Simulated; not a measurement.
## Field-gradient calculation, with input and output: Y$_{2}$Te$_{3}$ (part 1 of 2)

Y$_{2}$Te$_{3}$ (Fddd, 20 atoms in the cell), computed with DFT, r2SCAN, plane-wave PAW, default files, scalar-relativistic, no spin polarisation.

The structure derives from a Materials Project entry. It belongs to a series of runs on one base structure; here: functional r2SCAN.

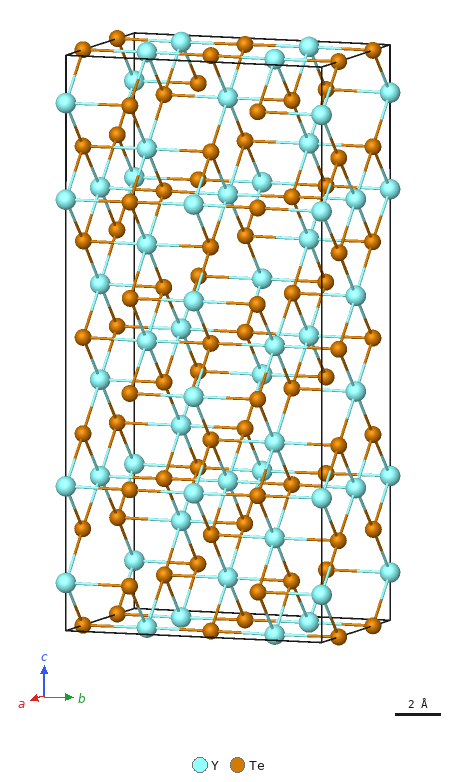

**Figure 1.** The structure as given in the input (ball-and-stick view of the cell 4 times as large as that of the calculation, set on its symmetry axes, seen slightly off an axis). Near neighbours in the crystal (not all of them lie inside the picture): Y has 6 Te at 3.08 to 3.09 Å; Te has 4 Y at 3.08 to 3.09 Å.

Key numbers:

- outcome: converged
- space group (tolerance 0.01 Å): Fddd (70)
- electrons treated: 280
- free energy: −114849.8074 eV
- Fermi energy: 7.853 eV
- gap on the k-point mesh: 0.99 eV
- pressure: −0.03 GPa
- field gradient V_zz (10²¹ V/m²): Y −1.98, Y −1.98, Y −1.98, Y −1.98, Y 1.74, Y 1.74, Y 1.74, Y 1.74 (the first 8 of 20 sites)
- largest force (length of the vector): 0.019 eV/Å
- hardware: 4 threads of Arm Neoverse N1, 54 GiB of memory available, shared host
- wall time: 4.8 min (CPU time 19 min)
- peak memory: 6.3 GiB

The program warns: the field gradients leave out spin–orbit coupling.

Input:
```yaml
crystal:
  lattice:
    - [0.0, 6.17341378, 13.10007267]
    - [4.37884163, 0.0, 13.10007267]
    - [4.37884163, 6.17341378, 0.0]
  atoms:
    - { symbol: "Y", position: [0.33311128, 0.33311128, 0.16688872] }
    - { symbol: "Y", position: [0.16688872, 0.16688872, 0.33311128] }
    - { symbol: "Y", position: [0.91688872, 0.91688872, 0.08311128] }
    - { symbol: "Y", position: [0.08311128, 0.08311128, 0.91688872] }
    - { symbol: "Y", position: [0.99909544, 0.99909544, 0.50090456] }
    - { symbol: "Y", position: [0.50090456, 0.50090456, 0.99909544] }
    - { symbol: "Y", position: [0.25090456, 0.25090456, 0.74909544] }
    - { symbol: "Y", position: [0.74909544, 0.74909544, 0.25090456] }
    - { symbol: Te, position: [0.00059295, 0.49940705, 0.49940705] }
    - { symbol: Te, position: [0.49940705, 0.00059295, 0.00059295] }
    - { symbol: Te, position: [0.24940705, 0.75059295, 0.75059295] }
    - { symbol: Te, position: [0.75059295, 0.24940705, 0.24940705] }
    - { symbol: Te, position: [0.66554074, 0.16937236, 0.83604956] }
    - { symbol: Te, position: [0.83604956, 0.32903734, 0.66554074] }
    - { symbol: Te, position: [0.32903734, 0.83604956, 0.16937236] }
    - { symbol: Te, position: [0.16937236, 0.66554074, 0.32903734] }
    - { symbol: Te, position: [0.58445926, 0.08062764, 0.41395044] }
    - { symbol: Te, position: [0.41395044, 0.92096266, 0.58445926] }
    - { symbol: Te, position: [0.92096266, 0.41395044, 0.08062764] }
    - { symbol: Te, position: [0.08062764, 0.58445926, 0.92096266] }
kpoints:
  mp_grid: { grid: [4, 4, 4] }
scf:
  occupations: { method: fermi_dirac, width: 0.01 }
hamiltonian:
  xc: r2scan
  pseudopotentials: { kind: paw }
output:
  forces: true
  stress: true
  populations: true
  efg: { contact_densities: true }
  write_density: true
  write_potential: true
  elf: true
  volumetric_format: npy
```

Command:
```bash
dft run input.yaml --threads 4 --pin off --max-ram 8192MiB --backend cpu --events-out ev --progress --plain --runs-dir out
```

Log:
```
Y, Te: output.efg is read without spin–orbit coupling, which moves field gradients at and beside such atoms by some per cent and up to a factor of two; PAW files take it under magnetization.noncollinear and magnetization.spin_orbit
Engine: dft, aarch64-unknown-linux-gnu
Pseudopotentials: kind: paw
Pseudopotential: Y, paw, valence charge 11, recommended cutoff 500 eV (meta_gga), Y.paw
Pseudopotential: Te, paw, valence charge 16, recommended cutoff 500 eV (meta_gga), Te.paw
Functional definition: r2SCAN
  parameter k0 = 0.174
  parameter k1 = 0.065
  parameter a1 = 4.9479
  exchange = r2scan_x(k0 = k0, k1 = k1, a1 = a1)
  correlation = r2scan_c
Crystal: 20 atoms, lattice volume = 708.253 Å³
Basis set: ecut = 500 eV, 17959 PW (Γ), exchange–correlation on 432×432×240 points (64 copies of the dense FFT grid, shifted against one another)
Bands: 168, of which v1, the nominal top of the filled ones, is band 140 counted from 1 (139 counted from 0)
Symmetry: 8 space group operations
Space group: Fddd (ITA 70), of the structure as read, at distance tolerance 8.9e-5 Å
k-points: 18 of 64
Non-local potential: Y, projectors of the file, l = 0: 3, l = 1: 2, l = 2: 2, l = 3: 1
Non-local potential: Te, projectors of the file, l = 0: 2, l = 1: 2, l = 2: 2, l = 3: 2
PAW form: soft (Blöchl's): semilocal exchange-correlation on the pseudo side does not see the compensation charge
PAW frozen core: Y, regenerated for the run's functional (the file was generated under x = pbe(κ = 0.804, μ = 0.2195149727645171), c = pbe(β = 0.06672455060314922))
PAW frozen core: Te, regenerated for the run's functional (the file was generated under x = pbe(κ = 0.804, μ = 0.2195149727645171), c = pbe(β = 0.06672455060314922))
PAW one-centre angular grid: Y, 590 points (default); XC on 160 Gauss nodes
PAW one-centre angular grid: Te, 590 points (default); XC on 160 Gauss nodes
Initial density: superposition of atomic densities (neutral atoms: chi_scale 0, normalization atom), corrected by the library's trained network
Initial wavefunctions: pseudopotential atomic-orbital guess
Functional: x = r2scan, c = r2scan; τ floored in thin density (d = 2e-4 eV/Å³)
SCF iter   1: F=—  HF=-114849.674699 eV  |F-HF|=—  |Δ(HF+E_count)|=         —  Δρ=4.97e-3  dr2=4.85e-1  dr2_τ=5.55e-2  ethr=1.77e-3  ⟨swp⟩=6.1  Hψ=11100  notcnv=0  defer=3
preconditioner: auto → Resta (q_TF=auto, 2.337 Å⁻¹)  ε∞=4.4  [insulator: Δε(μ)=1.089 eV  Ē_g=7.366 eV  σ=0.010 eV  W_gap=1.00  n_scr=158 (ndim 8)  ℏωp=13.7 eV  f_vac=0.055  D(μ)=0.00/eV (n_scr^D=0)  ε∞_Penn≈4.4]
SCF iter   2: F=—  HF=-114849.819125 eV  |F-HF|=—  |Δ(HF+E_count)|=   1.44e-1  Δρ=2.65e-3  dr2=1.07e-1  dr2_τ=3.48e-3  ethr=1.73e-4  ⟨swp⟩=3.0  Hψ=4529  notcnv=0  defer=402
SCF iter   3: F=—  HF=-114849.805796 eV  |F-HF|=—  |Δ(HF+E_count)|=   1.33e-2  Δρ=6.12e-4  dr2=1.88e-3  dr2_τ=1.93e-4  ethr=3.83e-5  ⟨swp⟩=3.0  Hψ=4122  notcnv=0  defer=402
SCF iter   4: F=—  HF=-114849.806806 eV  |F-HF|=—  |Δ(HF+E_count)|=   1.01e-3  Δρ=1.69e-4  dr2=2.83e-4  dr2_τ=1.05e-5  ethr=6.71e-7  ⟨swp⟩=2.0  Hψ=4020  notcnv=0  defer=402
SCF iter   5: F=—  HF=-114849.806882 eV  |F-HF|=—  |Δ(HF+E_count)|=   7.60e-5  Δρ=3.18e-5  dr2=2.39e-5  dr2_τ=3.41e-7  ethr=1.01e-7  ⟨swp⟩=3.0  Hψ=5142  notcnv=0  defer=402
SCF iter   6: F=—  HF=-114849.807355 eV  |F-HF|=—  |Δ(HF+E_count)|=   4.73e-4  Δρ=1.46e-5  dr2=2.85e-6  dr2_τ=5.68e-8  ethr=8.53e-9  ⟨swp⟩=2.0  Hψ=3627  notcnv=0  defer=402
SCF iter   7: F=—  HF=-114849.807356 eV  |F-HF|=—  |Δ(HF+E_count)|=   7.94e-7  Δρ=3.85e-6  dr2=2.55e-7  dr2_τ=7.94e-9  ethr=1.02e-9  ⟨swp⟩=2.6  Hψ=4324  notcnv=0  defer=402
SCF iter   8: F=-114849.807356 eV  HF=-114849.807356 eV  |F-HF|=5.31e-9  |Δ(HF+E_count)|=   1.29e-7  Δρ=1.38e-6  dr2=2.71e-8  dr2_τ=1.19e-9  ethr=3.57e-11  ⟨swp⟩=17.1  Hψ=23441  notcnv=0
SCF 1 converged in 8 iterations: F = -114849.807356 eV  dr2 = 2.71e-8
  greatest PAW one-centre occupation: 0.997 electrons in one spin orbital (limit 2), on the Te atom at site 17 (counted from 0), in its partial waves of l = 2
SCF converged after 8 iterations
Free energy (F): -114849.807356 eV
Harris-Foulkes:  -114849.807356 eV  (|F-HF|=5.31e-9)
Internal energy: -114849.807356 eV  (E = F + TS)
E sigma→0 (E₀):  -114849.807356 eV
Fermi energy:    7.852907 eV
--- Per-component energies (eV) ---
  E_band       = -4554.824457
  E_kinetic    = 4597.321890
  E_local      = -22848.118761  (includes V_loc(G=0)·N_el)
  E_nonlocal   = -3324.712014
  E_hartree    = 12536.744764
  E_xc         = -2735.027507
  E_vxc        = -3124.135984  (∫ρ·V_xc dr)
  E_paw        = -78976.523425  (= ΣΔE_a)
  E_vpaw       = -5105.901297  (= ΣTr[D̂ρ^β])
  E_aug_tail   = -0.000434  (compensation charges beyond the density's cutoff)
  E_vtau       = 177.238881  (kinetic-family band-sum trace: ∫τ·v_τ [+ j·A + Jᵃ·Aᵃ] dr)
  E_ewald      = -24101.678505
  E_core_change = 2.186638  (= ΣΔE_core)
  E_smearing   = -0.000000  (= −TS)
  E_closure    = 0.000000  (closes the sum)
  Σ components = -114849.807356   (vs F -114849.807356, Δ=0.00e0)
--- Forces (eV/Å), atoms counted from 1 ---
  atom   1  Y      0.00000000    -0.00000000    -0.01175117
  atom   2  Y      0.00000000     0.00000000     0.01175117
  atom   3  Y      0.00000000     0.00000000     0.01175117
  atom   4  Y      0.00000000    -0.00000000    -0.01175117
  atom   5  Y      0.00000000     0.00000000    -0.00327841
  atom   6  Y      0.00000000     0.00000000     0.00327841
  atom   7  Y      0.00000000     0.00000000     0.00327841
  atom   8  Y      0.00000000     0.00000000    -0.00327841
  atom   9  Te    -0.00913448     0.00000000    -0.00000000
  atom  10  Te     0.00913448     0.00000000     0.00000000
  atom  11  Te     0.00913448     0.00000000     0.00000000
  atom  12  Te    -0.00913448    -0.00000000     0.00000000
  atom  13  Te     0.00227476    -0.00270750     0.01865816
  atom  14  Te    -0.00227476    -0.00270750    -0.01865816
  atom  15  Te     0.00227476     0.00270750    -0.01865816
  atom  16  Te    -0.00227476     0.00270750     0.01865816
  atom  17  Te    -0.00227476     0.00270750    -0.01865816
  atom  18  Te     0.00227476     0.00270750     0.01865816
  atom  19  Te    -0.00227476    -0.00270750     0.01865816
  atom  20  Te     0.00227476    -0.00270750    -0.01865816
  max |Σ_I F_I| component: 3.47e-18 eV/Å
--- Stress (GPa, compression-positive) ---
       -0.019494       0.000000       0.000000
        0.000000      -0.026816       0.000000
        0.000000       0.000000      -0.054473
  P = ⅓ Tr σ = -0.0336 GPa (-0.336 kbar)
--- PAW observables at the nuclei: V_zz in 10²¹ V/m², potentials from the cell's mean, atoms counted from 1 ---
  atom   1  Y  V_zz =    -1.984296   η = 0.1965   by run symmetry: allowed
            electrostatic potential = -5711.876691 V   contact ρ = 443557.525514 e/Å³
  atom   2  Y  V_zz =    -1.984296   η = 0.1965   by run symmetry: allowed
            electrostatic potential = -5711.876691 V   contact ρ = 443557.525514 e/Å³
  atom   3  Y  V_zz =    -1.984296   η = 0.1965   by run symmetry: allowed
            electrostatic potential = -5711.876691 V   contact ρ = 443557.525514 e/Å³
  atom   4  Y  V_zz =    -1.984296   η = 0.1965   by run symmetry: allowed
            electrostatic potential = -5711.876691 V   contact ρ = 443557.525514 e/Å³
  atom   5  Y  V_zz =    +1.741744   η = 0.0096   by run symmetry: allowed
            electrostatic potential = -5711.687613 V   contact ρ = 443557.176104 e/Å³
  atom   6  Y  V_zz =    +1.741744   η = 0.0096   by run symmetry: allowed
            electrostatic potential = -5711.687613 V   contact ρ = 443557.176104 e/Å³
  atom   7  Y  V_zz =    +1.741744   η = 0.0096   by run symmetry: allowed
            electrostatic potential = -5711.687613 V   contact ρ = 443557.176104 e/Å³
  atom   8  Y  V_zz =    +1.741744   η = 0.0096   by run symmetry: allowed
            electrostatic potential = -5711.687613 V   contact ρ = 443557.176104 e/Å³
  atom   9  Te V_zz =    +5.241345   η = 0.3398   by run symmetry: allowed
            electrostatic potential = -8647.185947 V   contact ρ = 1467795.383975 e/Å³
  atom  10  Te V_zz =    +5.241345   η = 0.3398   by run symmetry: allowed
            electrostatic potential = -8647.185947 V   contact ρ = 1467795.383975 e/Å³
  atom  11  Te V_zz =    +5.241345   η = 0.3398   by run symmetry: allowed
            electrostatic potential = -8647.185947 V   contact ρ = 1467795.383975 e/Å³
  atom  12  Te V_zz =    +5.241345   η = 0.3398   by run symmetry: allowed
            electrostatic potential = -8647.185947 V   contact ρ = 1467795.383975 e/Å³
  atom  13  Te V_zz =    +4.454153   η = 0.2272   by run symmetry: allowed
            electrostatic potential = -8647.144423 V   contact ρ = 1467795.482657 e/Å³
  atom  14  Te V_zz =    +4.454153   η = 0.2272   by run symmetry: allowed
            electrostatic potential = -8647.144423 V   contact ρ = 1467795.482657 e/Å³
  atom  15  Te V_zz =    +4.454153   η = 0.2272   by run symmetry: allowed
            electrostatic potential = -8647.144423 V   contact ρ = 1467795.482657 e/Å³
  atom  16  Te V_zz =    +4.454153   η = 0.2272   by run symmetry: allowed
            electrostatic potential = -8647.144423 V   contact ρ = 1467795.482657 e/Å³
  atom  17  Te V_zz =    +4.454153   η = 0.2272   by run symmetry: allowed
            electrostatic potential = -8647.144423 V   contact ρ = 1467795.482657 e/Å³
  atom  18  Te V_zz =    +4.454153   η = 0.2272   by run symmetry: allowed
            electrostatic potential = -8647.144423 V   contact ρ = 1467795.482657 e/Å³
  atom  19  Te V_zz =    +4.454153   η = 0.2272   by run symmetry: allowed
            electrostatic potential = -8647.144423 V   contact ρ = 1467795.482657 e/Å³
  atom  20  Te V_zz =    +4.454153   η = 0.2272   by run symmetry: allowed
            electrostatic potential = -8647.144423 V   contact ρ = 1467795.482657 e/Å³
--- Band table (eV; the first three rows and the last of 18) ---
  k-point 0: bands = ["-37.0681", "-37.0681", "-37.0664", "-37.0664", "-36.9094", "-36.9086", "-36.9079", "-36.9072", "-29.1380", "-29.1378", "-29.1377", "-29.1375", "-29.1373", "-29.1373", "-29.1368", "-29.1363", "-29.1115", "-29.1113", "-29.1109", "-29.1108", "-29.1106", "-29.1103", "-29.1102", "-29.1097", "-29.1088", "-29.1087", "-29.1086", "-29.1084", "-29.1083", "-29.1083", "-29.1082", "-29.1082", "-29.1043", "-29.1042", "-29.1041", "-29.1040", "-29.1038", "-29.1037", "-29.1035", "-29.1035",
      "-29.0946", "-29.0946", "-29.0933", "-29.0933", "-29.0918", "-29.0917", "-29.0917", "-29.0916", "-29.0915", "-29.0914", "-29.0914", "-29.0913", "-29.0679", "-29.0679", "-29.0679", "-29.0679", "-29.0645", "-29.0645", "-29.0642", "-29.0642", "-29.0585", "-29.0585", "-29.0582", "-29.0582", "-29.0473", "-29.0473", "-29.0462", "-29.0462", "-16.4042", "-16.4033", "-16.3924", "-16.3919", "-16.3895", "-16.3894", "-16.3772", "-16.3746", "-16.3602", "-16.3601", "-16.3404", "-16.3395",
      "-16.2483", "-16.2402", "-16.2390", "-16.2356", "-16.2290", "-16.2248", "-16.2203", "-16.2090", "-16.2088", "-16.2051", "-16.1906", "-16.1872", "-3.8828", "-3.4538", "-3.3302", "-3.0432", "-2.9708", "-2.9663", "-2.9366", "-2.9203", "-2.9157", "-2.9027", "-2.8624", "-2.8622", "3.5199", "3.5304", "3.7943", "3.8199", "4.1893", "4.4010", "4.6018", "4.6537", "4.6690", "4.7882", "4.9007", "4.9364", "4.9989", "5.0177", "5.0262", "5.1059",
      "5.1633", "5.2081", "5.2570", "5.2601", "5.3320", "5.5689", "5.6688", "5.7714", "5.9183", "6.1118", "6.1272", "6.1596", "6.1980", "6.2273", "6.2644", "6.3772", "6.7655", "7.3505", "7.3531", "7.3591", "8.3539", "9.3808", "9.5236", "9.5298", "9.7556", "9.9471", "10.0488", "10.1060", "10.1639", "10.2795", "10.3089", "10.3271", "10.3352", "10.4471", "10.5382", "10.6336", "10.6347", "10.6803", "10.7181", "10.7589",
      "10.7942", "11.0099", "11.0183", "11.0406", "11.0769", "11.1301", "11.1314", "11.2134"]
```
